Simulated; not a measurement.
# Neighbours in CdMoO₄, shell by shell

CdMoO₄, tetragonal, space group I4₁/a (No. 88), with a = 5.090 Å and c = 10.861 Å. The picture shows the structure after relaxing cell and atoms with LDA.

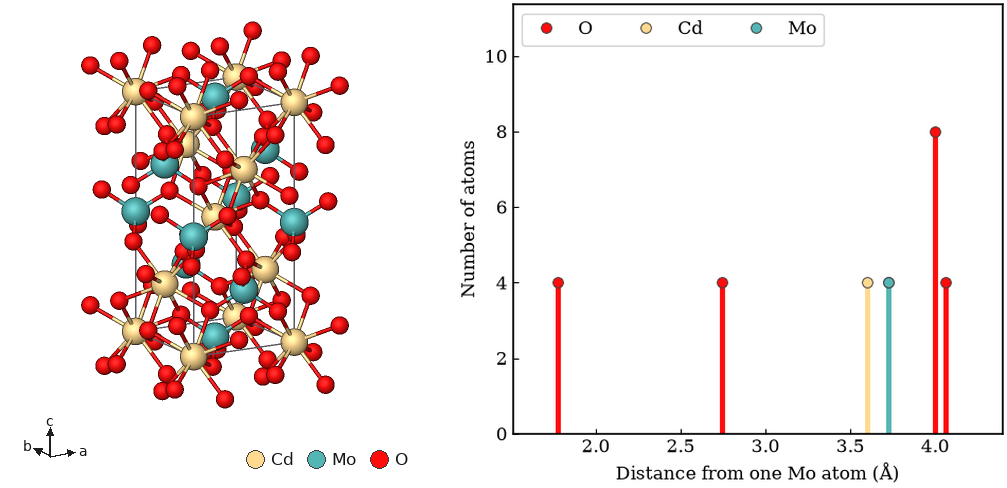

Counting outward from one Mo, the atoms come in shells: 4 O at 1.78 Å, 4 O at 2.74 Å, 4 Cd at 3.60 Å and 4 Cd at 3.72 Å. A pair distribution function has its peaks at these distances, each broadened by the atoms' motion. The nearest other Mo atoms lie 3.72 Å away, 2.09 times as far as the first shell.

```
distance (Å)  element  atoms
       1.777        O      4
       2.742        O      4
       3.599       Cd      4
       3.722       Cd      4
       3.722       Mo      4
       3.997        O      8
       4.059        O      4
```

Measured cost: 73 s on 4 threads of Arm Neoverse V1, shared host (cell relaxation, LDA, CdMoO4, 12 atoms, k-mesh 6×6×6, cutoff 420 eV).
